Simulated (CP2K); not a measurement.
**C3H6O (propylene oxide) at B3LYP/def2-SVP**

Aim: the energy change on altering one bond length of C3H6O (propylene oxide) at B3LYP/def2-SVP, from 2 runs. 

Program for the calculation: CP2K 2026.2.

**Measured values to compare with.**

From NIST CCCBDB, for the gas: dipole moment 2.01 D.

How close the calculation comes is told below.

**1. The molecule**

C3H6O has 10 atoms, charge 0, and is taken as a singlet. As SMILES, `CC1CO1`. The coordinates come from a PBE0-D4/def2-TZVP relaxation.

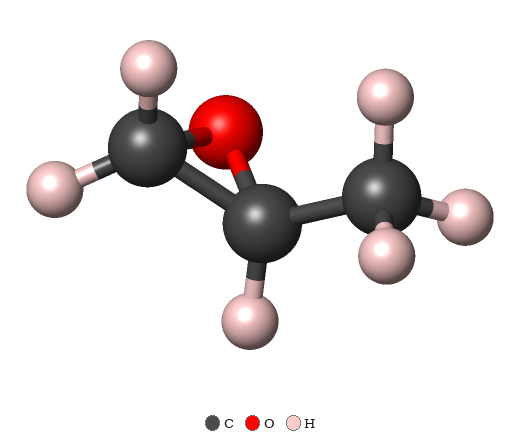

The structure, seen from a chosen angle (carbon dark grey, oxygen red, hydrogen pink).

**2. A single-point energy at B3LYP/def2-SVP**

Contents of run.inp:

```
&force_eval
 method Quickstep
 &dft
  basis_set_file_name ./def2_svp.basis
  potential_file_name POTENTIAL
  charge 0
  multiplicity 1
  &qs
   method GAPW
   eps_default 1.0E-10
  &end qs
  &mgrid
   cutoff 280
   rel_cutoff 50
   ngrids 4
  &end mgrid
  &poisson
   periodic NONE
   poisson_solver MULTIPOLE
  &end poisson
  &scf
   scf_guess ATOMIC
   eps_scf 1.0E-07
   max_scf 150
   added_mos 5
   &diagonalization
    algorithm STANDARD
   &end diagonalization
   &mixing
    method DIRECT_P_MIXING
    alpha 0.4
   &end mixing
  &end scf
  &xc
   &xc_functional
    &hyb_gga_xc_b3lyp
    &end hyb_gga_xc_b3lyp
   &end xc_functional
   &hf
    fraction 0.2
    &screening
     eps_schwarz 1.0E-10
     screen_on_initial_p F
    &end screening
    &interaction_potential
     potential_type COULOMB
    &end interaction_potential
    &memory
     max_memory 1050
    &end memory
   &end hf
  &end xc
  &print
   &moments
    periodic F
    reference COM
    max_moment 1
   &end moments
   &mo ON
    energies T
    occupation_numbers T
    ndigits 6
    &each
     qs_scf 0
    &end each
    add_last NUMERIC
   &end mo
   &lowdin ON
   &end lowdin
   &hirshfeld OFF
   &end hirshfeld
  &end print
 &end dft
 &subsys
  &cell
   abc [angstrom] 10 9.8 11.2
   periodic NONE
  &end cell
  &coord
   C      5.212650     5.287100     4.279100
   C      5.450650     4.650100     5.610700
   C      4.455050     4.681500     6.676600
   O      4.671250     3.503200     5.917500
   H      4.143250     5.346600     4.069100
   H      5.630950     6.296800     4.256400
   H      5.686850     4.707300     3.483400
   H      6.494450     4.555500     5.909900
   H      3.505550     5.181700     6.497700
   H      4.767850     4.629300     7.716600
  &end coord
  &kind C
   basis_set def2-SVP
   potential ALL
   lebedev_grid 194
   radial_grid 100
  &end kind
  &kind O
   basis_set def2-SVP
   potential ALL
   lebedev_grid 194
   radial_grid 100
  &end kind
  &kind H
   basis_set def2-SVP
   potential ALL
   lebedev_grid 194
   radial_grid 100
  &end kind
 &end subsys
&end force_eval
&global
 project_name run
 run_type ENERGY
 print_level MEDIUM
&end global
```

Launch:

```sh
OMP_NUM_THREADS=1 cp2k.psmp run.inp > run.out
```

Standard output:

```text
CP2K| version string:                                       CP2K version 2026.2
[...]
 GLOBAL| Method name                                                        CP2K
[...]
 GLOBAL| Run type                                                         ENERGY
[...]
 DFT| Spin restricted Kohn-Sham (RKS) calculation                            RKS
 DFT| Multiplicity                                                             1
[...]
 DFT| Charge                                                                   0
[...]
 FUNCTIONAL| HYB_GGA_XC_B3LYP:
[...]
 QS| Method:                                                                GAPW
[...]
 QS| Density cutoff [a.u.]:                                                140.0
[...]
 QS| Relative density cutoff [a.u.]:                                        25.0
[...]
                             - Atoms:                                         10
[...]
                             - Spherical basis functions:                     86
[...]
 Number of electrons:                                                         32
[...]
     1 P_Mix/Diag. 0.40E+00    3.0     0.55750730      -193.8297286981 -1.94E+02
[...]
    15 DIIS/Diag.  0.14E-06    1.3     0.00000009      -192.9641381078 -1.99E-13
  *** SCF run converged in    15 steps ***
[...]
  Overlap energy of the core charge distribution:               0.00000565737421
  Self energy of the core charge distribution:               -168.71120383823850
  Core Hamiltonian energy:                                    -25.08440496417270
  Hartree energy:                                              59.76332213576577
  Exchange-correlation energy:                                 -9.68284114700812
  Hartree-Fock Exchange energy:                                -5.17751898415814
[...]
                     Mulliken Population Analysis
 #  Atom  Element  Kind  Atomic population                           Net charge
       1     C        1          5.901321                              0.098679
       2     C        1          6.012683                             -0.012683
       3     C        1          5.834357                              0.165643
       4     O        2          8.336420                             -0.336420
       5     H        3          0.996438                              0.003562
       6     H        3          0.984295                              0.015705
       7     H        3          0.978889                              0.021111
       8     H        3          0.988747                              0.011253
       9     H        3          0.986396                              0.013604
      10     H        3          0.980455                              0.019545
 # Total charge                             32.000000                  0.000000
[...]
  Dipole moment [Debye]
    X=  0.4822868E+00 Y=  0.1871499E+01 Z=  0.9182046E-01  Total=      1.9348231
 ENERGY| Total FORCE_EVAL ( QS ) energy [hartree]           -192.964138107757293
[...]
```

It took 23 s on 1 thread of Arm Neoverse V2, shared host; peak memory 0.66 GiB.

**3. The distorted shape**

Contents of molecule.inp:

```
&GLOBAL
  PROJECT molecule
  RUN_TYPE ENERGY
  PRINT_LEVEL MEDIUM
&END

&FORCE_EVAL
  METHOD QS
  &DFT
    BASIS_SET_FILE_NAME ./def2_svp.basis
    POTENTIAL_FILE_NAME POTENTIAL
    CHARGE 0
    MULTIPLICITY 1
    &QS
      METHOD GAPW
      EPS_DEFAULT 1.0E-10
    &END
    &MGRID
      CUTOFF 280
      REL_CUTOFF 50
      NGRIDS 4
    &END
    &POISSON
      PERIODIC NONE
      POISSON_SOLVER MULTIPOLE
    &END
    &SCF
      SCF_GUESS ATOMIC
      EPS_SCF 1.0E-07
      MAX_SCF 80
      ADDED_MOS 3
      &DIAGONALIZATION
        ALGORITHM STANDARD
      &END
      &MIXING
        METHOD DIRECT_P_MIXING
        ALPHA 0.4
      &END
    &END
    &XC
      &XC_FUNCTIONAL
        &HYB_GGA_XC_B3LYP
        &END
      &END
      &HF
        FRACTION 0.2
        &SCREENING
          EPS_SCHWARZ 1.0E-10
          SCREEN_ON_INITIAL_P F
        &END
        &INTERACTION_POTENTIAL
          POTENTIAL_TYPE COULOMB
        &END
        &MEMORY
          MAX_MEMORY 1050
        &END
      &END
    &END
    &PRINT
      &MOMENTS
        PERIODIC F
        REFERENCE COM
        MAX_MOMENT 1
      &END
      &MO ON
        ENERGIES T
        OCCUPATION_NUMBERS T
        NDIGITS 6
        &EACH
          QS_SCF 0
        &END
        ADD_LAST NUMERIC
      &END
      &LOWDIN ON
      &END
      &HIRSHFELD OFF
      &END
    &END
  &END
  &SUBSYS
    &CELL
      ABC [angstrom] 10.8 9.8 11.2
      PERIODIC NONE
    &END
    &COORD
      SCALED T
      C    0.48103088   0.53950000   0.38206250
      C    0.50306792   0.47450000   0.50095536
      C    0.41088273   0.47770408   0.59612500
      O    0.43090125   0.35746939   0.52834821
      H    0.38201236   0.54557143   0.36331250
      H    0.51976236   0.64253061   0.38003571
      H    0.52493829   0.48033673   0.31101786
      H    0.67703394   0.45712459   0.54904089
      H    0.32296606   0.52874490   0.58015179
      H    0.43984569   0.47237755   0.68898214
    &END
    &KIND C
      BASIS_SET def2-SVP
      POTENTIAL ALL
      LEBEDEV_GRID 194
      RADIAL_GRID 100
    &END
    &KIND O
      BASIS_SET def2-SVP
      POTENTIAL ALL
      LEBEDEV_GRID 194
      RADIAL_GRID 100
    &END
    &KIND H
      BASIS_SET def2-SVP
      POTENTIAL ALL
      LEBEDEV_GRID 194
      RADIAL_GRID 100
    &END
  &END
&END
```

Launch:

```sh
OMP_NUM_THREADS=1 cp2k.psmp -i molecule.inp > molecule.out 2>&1
```

Standard output, shortened:

```text
CP2K| version string:                                       CP2K version 2026.2
[...]
 GLOBAL| Method name                                                        CP2K
[...]
 GLOBAL| Run type                                                         ENERGY
[...]
 DFT| Spin restricted Kohn-Sham (RKS) calculation                            RKS
 DFT| Multiplicity                                                             1
[...]
 DFT| Charge                                                                   0
[...]
 FUNCTIONAL| HYB_GGA_XC_B3LYP:
[...]
 QS| Method:                                                                GAPW
[...]
 QS| Density cutoff [a.u.]:                                                140.0
[...]
 QS| Relative density cutoff [a.u.]:                                        25.0
[...]
                             - Atoms:                                         10
[...]
                             - Spherical basis functions:                     86
[...]
 Number of electrons:                                                         32
[...]
     1 P_Mix/Diag. 0.40E+00    3.1     0.55199281      -193.6003976102 -1.94E+02
[...]
    17 DIIS/Diag.  0.13E-06    1.4     0.00000002      -192.8470778765 -5.68E-14
  *** SCF run converged in    17 steps ***
[...]
  Overlap energy of the core charge distribution:               0.00000477857763
  Self energy of the core charge distribution:               -168.71120383823850
  Core Hamiltonian energy:                                    -25.48854138433755
  Hartree energy:                                              60.12026747202702
  Exchange-correlation energy:                                 -9.53863118834966
  Hartree-Fock Exchange energy:                                -5.13201668090838
[...]
                     Mulliken Population Analysis
 #  Atom  Element  Kind  Atomic population                           Net charge
       1     C        1          5.914847                              0.085153
       2     C        1          6.041799                             -0.041799
       3     C        1          5.835734                              0.164266
       4     O        2          8.290260                             -0.290260
[...]
  Dipole moment [Debye]
    X= -0.1035797E+01 Y=  0.1872182E+01 Z= -0.2880666E+00  Total=      2.1589167
 ENERGY| Total FORCE_EVAL ( QS ) energy [hartree]           -192.847077876503306
[...]
```

Run time: 27 s. Hardware: 1 thread of Arm Neoverse V2, shared host; peak memory 0.71 GiB.

**4. What came out**

At B3LYP/def2-SVP:

| quantity | value |
| --- | --- |
| first shape: total energy | -192.96414 Eh |
| first shape: dipole moment | 1.93 D |
| first shape: HOMO energy | -7.28 eV |
| first shape: LUMO energy | 1.84 eV |
| first shape: HOMO–LUMO gap | 9.12 eV |
| distorted shape: total energy | -192.84708 Eh |
| distorted shape: dipole moment | 2.16 D |
| distorted shape: HOMO energy | -7.07 eV |
| distorted shape: LUMO energy | -1.78 eV |
| distorted shape: HOMO–LUMO gap | 5.29 eV |
| energy change with the C2–H8 bond stretched from 1.090 to 1.962 Å | 3.185 eV |

**Reading.** With the C2–H8 bond stretched from 1.090 to 1.962 Å the energy rises by 3.19 eV (73 kcal/mol). The first shape isn't relaxed at this level, so the change isn't measured from a minimum. A restricted reference can't describe the breaking bond well at this length. Experiment gives 2.01 D for the dipole moment (NIST CCCBDB), so the computed value is 0.08 D (4 %) too low.
